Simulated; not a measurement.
# CH5BS2: single points with varied inputs

Aim: run CH5BS2 under a spread of inputs, and see what each costs and gives.

Program: an electronic-structure code, Gaussian basis. Level of theory: the settings change from run to run. These are calculated values, not measurements.

## 1. The molecule

The structure was relaxed beforehand with PBE0-D4 in a triple-zeta def2 set.

9 atoms, charge 0, spin multiplicity 1.

Atoms are counted from 1 here; the program's logs count them from 0.

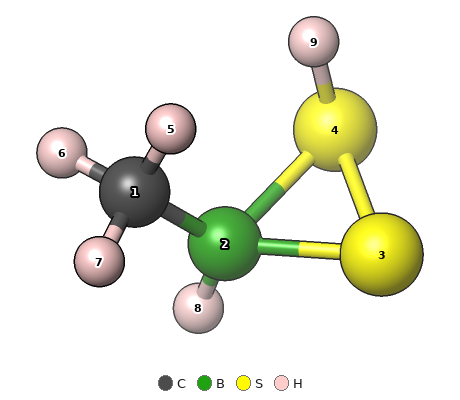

The structure; carbon dark grey, boron green, sulfur yellow, hydrogen pink; atoms are numbered from 1 in the order of the file.

## 2. B3LYP5/cc-pVTZ

Contents of in.yaml:

```yaml
crystal:
  periodic: [false, false, false]
  atoms:
    - {symbol: C, position_ang: [-0.558471, 0.625805, 0.692362]}
    - {symbol: B, position_ang: [-0.405497, -0.431449, -0.465170]}
    - {symbol: S, position_ang: [0.606744, -2.015206, -0.162226]}
    - {symbol: S, position_ang: [1.424015, -0.531607, -1.319017]}
    - {symbol: H, position_ang: [0.288432, 0.643648, 1.384664]}
    - {symbol: H, position_ang: [-0.714587, 1.637318, 0.306067]}
    - {symbol: H, position_ang: [-1.448129, 0.376795, 1.281120]}
    - {symbol: H, position_ang: [-1.198936, -0.521850, -1.356244]}
    - {symbol: H, position_ang: [2.095028, 0.170046, -0.378555]}
basis:
  gaussian: {orbitals: cc-pVTZ}
hamiltonian: {xc: {name: B3LYP5}}
```

On the command line:

```bash
$ dft run in.yaml --threads 2 --pin off --events-out ev --progress --plain --max-ram 4352MiB
```

The log of the run:

```text
Functional definition: B3LYP5
  name "B3LYP5"
  cite "Stephens, Devlin, Chabalowski & Frisch, J. Phys. Chem. 98, 11623 (1994) doi:10.1021/j100096a001"
  cite "Becke, Phys. Rev. A 38, 3098 (1988) doi:10.1103/PhysRevA.38.3098"
  cite "Lee, Yang & Parr, Phys. Rev. B 37, 785 (1988) doi:10.1103/PhysRevB.37.785"
  cite "Vosko, Wilk & Nusair, Can. J. Phys. 58, 1200 (1980) doi:10.1139/p80-159"
  parameter a0 = 0.2
  parameter ax = 0.72
  parameter ac = 0.81
  exchange = (1 - a0 - ax)*slater_x + ax*b88_x + a0*exact_x
  correlation = (1 - ac)*vwn5_c + ac*lyp_c
1244 factors; their error is unknown
mean field evaluation 1: about -23455.4782 eV, gradient 5.8e1 eV
mean field evaluation 2: about -23445.1574 eV, gradient 8.0e1 eV
mean field evaluation 4: about -23463.7474 eV, gradient 5.6e0 eV
mean field evaluation 8: about -23463.8358 eV, gradient 2.9e-1 eV
mean field evaluation 16: about -23463.8359 eV, gradient 3.5e-5 eV
mean field -23463.83587299 eV, -862.2800639731 hartree, gradient 3.5e-5 eV, S^2 0.000000; 0 other end points of the search recorded, 0 dependent functions left out
reference -23463.83612117 eV, -862.2800730936 hartree; 24, 24 occupied and 174, 174 virtual orbitals, 1244 factors
Total energy: -23463.83612117 eV, -862.2800730936 hartree
```

Wall time 2.8 s (2 threads of Intel Xeon 6975P-C, shared host).

## 3. PBE-QIDH/STO-3G

Options: a grid of angular degree 23.

Edit in.yaml of step 2 so:

```diff
@@ -13,3 +13,4 @@
 basis:
-  gaussian: {orbitals: cc-pVTZ}
-hamiltonian: {xc: {name: B3LYP5}}
+  gaussian: {orbitals: STO-3G, final_grid: {core_spheres: 8, valence_spheres: 7, degree: 23}}
+hamiltonian: {xc: {name: PBE-QIDH}}
+output: {forces: true}
```

Launched as before.

The log of the run:

```text
Functional definition: PBE-QIDH
  name "PBE-QIDH"
  cite "Brémond, Sancho-García, Pérez-Jiménez & Adamo, J. Chem. Phys. 141, 031101 (2014) doi:10.1063/1.4890314"
  cite "Perdew, Burke & Ernzerhof, Phys. Rev. Lett. 77, 3865 (1996) doi:10.1103/PhysRevLett.77.3865"
  parameter a = 3^(-1/3)
  parameter c = 1/3
  exchange = (1 - a)*pbe_x + a*exact_x
  correlation = (1 - c)*pbe_c + c*(mp2_os + mp2_ss)
401 factors; integrals over basis functions are off by at most 7.9e-5 eV
mean field evaluation 1: about -23185.0106 eV, gradient 1.6e1 eV
mean field evaluation 2: about -23185.0757 eV, gradient 1.6e1 eV
mean field evaluation 4: about -23186.2952 eV, gradient 1.2e0 eV
mean field evaluation 8: about -23186.3020 eV, gradient 1.4e-2 eV
mean field -23186.30200820 eV, -852.0808825613 hartree, gradient 6.3e-6 eV, S^2 0.000000; 0 other end points of the search recorded, 0 dependent functions left out
12 core orbitals not correlated: weight in the atoms' cores, before any rotation towards them, 1.000 or more for the frozen orbitals, at most 0.000 for the correlated occupied ones
reference -23186.30201205 eV, -852.0808827027 hartree; 12, 12 occupied and 9, 9 virtual orbitals, 401 factors
second order -4.66042390 eV of doubles, -0.00000000 eV of singles
the calculation of the forces begins
mean field evaluation 16: about -23186.2399 eV, gradient 1.3e-1 eV
Total energy: -23187.85548668 eV, -852.1379718425 hartree
Atom 0 at    -0.558471     0.625805     0.692362 Å, force    -0.175412     0.163026     0.085648 eV/Å
Atom 1 at    -0.405497    -0.431449    -0.465170 Å, force     0.593148    -1.545296    -1.114619 eV/Å
Atom 2 at     0.606744    -2.015206    -0.162226 Å, force    -1.222802    -0.340660     0.878222 eV/Å
Atom 3 at     1.424015    -0.531607    -1.319017 Å, force     0.156996     1.350889    -0.907694 eV/Å
Atom 4 at     0.288432     0.643648     1.384664 Å, force    -0.011397     0.074401    -0.008559 eV/Å
Atom 5 at    -0.714587     1.637318     0.306067 Å, force     0.055582     0.034017     0.051927 eV/Å
Atom 6 at    -1.448129     0.376795     1.281120 Å, force     0.030449     0.029267     0.008940 eV/Å
Atom 7 at    -1.198936    -0.521850    -1.356244 Å, force     0.458661     0.245283     0.829145 eV/Å
Atom 8 at     2.095028     0.170046    -0.378555 Å, force     0.114776    -0.010926     0.176991 eV/Å
Dipole moment:     0.458043     0.128089     0.003467 e Å
```

It took 0.6 s on 2 threads of Intel Xeon 6975P-C, shared host.

Largest force 1.996 eV/Å, dipole 2.28 D.

## 4. PBE/aug-pcseg-2

This run has charge -1, multiplicity 2, atoms shaken by 0.08 Å, a grid of angular degree 11, finite nuclei, relativity set to none.

Contents of in.yaml:

```yaml
crystal:
  periodic: [false, false, false]
  atoms:
    - {symbol: C, position_ang: [-0.659682, 0.701512, 0.608267]}
    - {symbol: B, position_ang: [-0.316931, -0.428151, -0.477844]}
    - {symbol: S, position_ang: [0.573701, -2.044354, -0.108869]}
    - {symbol: S, position_ang: [1.385953, -0.534713, -1.285099]}
    - {symbol: H, position_ang: [0.326108, 0.959967, 1.321037]}
    - {symbol: H, position_ang: [-0.745193, 1.599841, 0.247469]}
    - {symbol: H, position_ang: [-1.600956, 0.291616, 1.187220]}
    - {symbol: H, position_ang: [-1.157355, -0.517437, -1.303859]}
    - {symbol: H, position_ang: [1.999640, 0.334500, -0.365472]}
basis:
  gaussian: {orbitals: aug-pcseg-2, final_grid: {core_spheres: 5, valence_spheres: 4, degree: 11}, nuclear_model: gaussian}
total_charge: -1
magnetization: {spin_polarized: true, initial_magnetization: 1}
hamiltonian: {xc: {name: PBE}, pseudopotentials: {relativity: none}}
```

The command is unchanged.

The log of the run:

```text
Functional definition: PBE
  name "PBE"
  cite "Perdew, Burke & Ernzerhof, Phys. Rev. Lett. 77, 3865 (1996) doi:10.1103/PhysRevLett.77.3865"
  parent pbe
  parameter kappa = 0.804
  parameter beta = 0.06672455060314922
  exchange = pbe_x(kappa = kappa, mu = beta*pi^2/3)
  correlation = pbe_c(beta = beta)
1361 factors; their error is unknown
mean field evaluation 1: about -23445.9012 eV, gradient 4.3e1 eV
mean field evaluation 2: about -23367.0171 eV, gradient 9.9e1 eV
mean field evaluation 4: about -23454.5586 eV, gradient 1.3e1 eV
mean field evaluation 8: about -23455.5634 eV, gradient 4.3e-1 eV
mean field evaluation 16: about -23455.4969 eV, gradient 1.3e-2 eV
mean field evaluation 32: about -23455.4969 eV, gradient 7.6e-5 eV
mean field evaluation 64: about -23454.8651 eV, gradient 2.3e0 eV
mean field -23455.49694739 eV, -861.9736141096 hartree, gradient 9.0e-6 eV, S^2 0.751190; 10 other end points of the search recorded, 0 dependent functions left out
reference -23455.49700884 eV, -861.9736163678 hartree; 25, 24 occupied and 282, 283 virtual orbitals, 1361 factors
Total energy: -23455.49700884 eV, -861.9736163678 hartree
```

It took 25 s on 2 threads of Intel Xeon 6975P-C, shared host; peak memory 1.3 GiB.

⟨S²⟩ 0.751.

## 5. BLYP/x2c-TZVPPall

Set apart from the defaults: D4 dispersion.

Contents of in.yaml:

```yaml
crystal:
  periodic: [false, false, false]
  atoms:
    - {symbol: C, position_ang: [-0.558471, 0.625805, 0.692362]}
    - {symbol: B, position_ang: [-0.405497, -0.431449, -0.465170]}
    - {symbol: S, position_ang: [0.606744, -2.015206, -0.162226]}
    - {symbol: S, position_ang: [1.424015, -0.531607, -1.319017]}
    - {symbol: H, position_ang: [0.288432, 0.643648, 1.384664]}
    - {symbol: H, position_ang: [-0.714587, 1.637318, 0.306067]}
    - {symbol: H, position_ang: [-1.448129, 0.376795, 1.281120]}
    - {symbol: H, position_ang: [-1.198936, -0.521850, -1.356244]}
    - {symbol: H, position_ang: [2.095028, 0.170046, -0.378555]}
basis:
  gaussian: {orbitals: x2c-TZVPPall}
hamiltonian: {xc: {name: BLYP}, dispersion: d4}
output: {forces: true}
```

Same command.

The log of the run:

```text
Functional definition: BLYP
  name "BLYP"
  cite "Becke, Phys. Rev. A 38, 3098 (1988) doi:10.1103/PhysRevA.38.3098"
  cite "Lee, Yang & Parr, Phys. Rev. B 37, 785 (1988) doi:10.1103/PhysRevB.37.785"
  parameter beta = 0.0042
  parameter a = 0.04918
  parameter b = 0.132
  parameter c = 0.2533
  parameter d = 0.349
  exchange = b88_x(beta = beta)
  correlation = lyp_c(a = a, b = b, c = c, d = d)
1229 factors; their error is unknown
mean field evaluation 1: about -23512.4713 eV, gradient 7.4e1 eV
mean field evaluation 2: about -23422.8498 eV, gradient 1.5e2 eV
mean field evaluation 4: about -23525.7325 eV, gradient 1.7e1 eV
mean field evaluation 8: about -23526.4124 eV, gradient 2.8e-1 eV
mean field evaluation 16: about -23526.3786 eV, gradient 1.5e-3 eV
mean field -23526.37859851 eV, -864.5784667431 hartree, gradient 1.0e-5 eV, S^2 0.000000; 0 other end points of the search recorded, 0 dependent functions left out
the calculation of the forces begins
reference -23526.37895542 eV, -864.5784798593 hartree; 24, 24 occupied and 192, 192 virtual orbitals, 1229 factors
Total energy: -23526.87300865 eV, -864.5966359806 hartree
Relativity: scalar
Atom 0 at    -0.558471     0.625805     0.692362 Å, force    -0.027124    -0.001167    -0.008757 eV/Å
Atom 1 at    -0.405497    -0.431449    -0.465170 Å, force    -0.410377     0.138272    -0.089594 eV/Å
Atom 2 at     0.606744    -2.015206    -0.162226 Å, force    -0.124378    -0.855847     0.444006 eV/Å
Atom 3 at     1.424015    -0.531607    -1.319017 Å, force     0.448582     0.336975    -0.701457 eV/Å
Atom 4 at     0.288432     0.643648     1.384664 Å, force     0.116442     0.020795     0.105562 eV/Å
Atom 5 at    -0.714587     1.637318     0.306067 Å, force    -0.023165     0.162726    -0.033989 eV/Å
Atom 6 at    -1.448129     0.376795     1.281120 Å, force    -0.133469    -0.015991     0.106919 eV/Å
Atom 7 at    -1.198936    -0.521850    -1.356244 Å, force    -0.015969     0.021472     0.012701 eV/Å
Atom 8 at     2.095028     0.170046    -0.378555 Å, force     0.169457     0.192766     0.164609 eV/Å
Dipole moment:     0.293969     0.227583    -0.000171 e Å
```

It took 3.5 s on 2 threads of Intel Xeon 6975P-C, shared host.

Largest force 0.972 eV/Å, dipole 1.79 D.

## 6. r2SCAN0/def2-mTZVPP

Set apart from the defaults: atoms shaken by 0.15 Å.

Contents of in.yaml:

```yaml
crystal:
  periodic: [false, false, false]
  atoms:
    - {symbol: C, position_ang: [-0.566750, 0.654279, 0.775062]}
    - {symbol: B, position_ang: [-0.577211, -0.661616, -0.295041]}
    - {symbol: S, position_ang: [0.649574, -2.087608, -0.247797]}
    - {symbol: S, position_ang: [1.076249, -0.447854, -1.176797]}
    - {symbol: H, position_ang: [0.007673, 0.753520, 1.486011]}
    - {symbol: H, position_ang: [-0.353175, 1.535209, 0.284389]}
    - {symbol: H, position_ang: [-1.323186, 0.517519, 1.025906]}
    - {symbol: H, position_ang: [-1.236366, -0.631813, -1.136518]}
    - {symbol: H, position_ang: [2.011461, 0.370875, -0.612441]}
basis:
  gaussian: {orbitals: def2-mTZVPP}
hamiltonian: {xc: {name: r2SCAN0}}
```

The command is unchanged.

The log of the run:

```text
Functional definition: r2SCAN0
  name "r2SCAN0"
  cite "Bursch, Neugebauer, Ehlert & Grimme, J. Chem. Phys. 156, 134105 (2022) doi:10.1063/5.0086040"
  cite "Furness, Kaplan, Ning, Perdew & Sun, J. Phys. Chem. Lett. 11, 8208 (2020) doi:10.1021/acs.jpclett.0c02405"
  cite "Furness, Kaplan, Ning, Perdew & Sun, J. Phys. Chem. Lett. 11, 9248 (2020) doi:10.1021/acs.jpclett.0c03077"
  parent r2scan
  parameter a = 0.25
  parameter k0 = 0.174
  parameter k1 = 0.065
  parameter a1 = 4.9479
  exchange = (1 - a)*r2scan_x(k0 = k0, k1 = k1, a1 = a1) + a*exact_x
  correlation = r2scan_c
1156 factors; their error is unknown
mean field evaluation 1: about -23451.5545 eV, gradient 5.6e1 eV
mean field evaluation 2: about -23448.1315 eV, gradient 6.3e1 eV
mean field evaluation 4: about -23458.9451 eV, gradient 4.1e0 eV
mean field evaluation 8: about -23458.9924 eV, gradient 5.6e-2 eV
mean field evaluation 16: about -23459.1165 eV, gradient 3.0e-5 eV
mean field -23459.11653650 eV, -862.1066315561 hartree, gradient 3.0e-5 eV, S^2 0.000000; 0 other end points of the search recorded, 0 dependent functions left out
reference -23459.11654484 eV, -862.1066318625 hartree; 24, 24 occupied and 93, 93 virtual orbitals, 1156 factors
Total energy: -23459.11654484 eV, -862.1066318625 hartree
```

It took 2.7 s on 2 threads of Intel Xeon 6975P-C, shared host.

(Continued in part 2 of 2.)
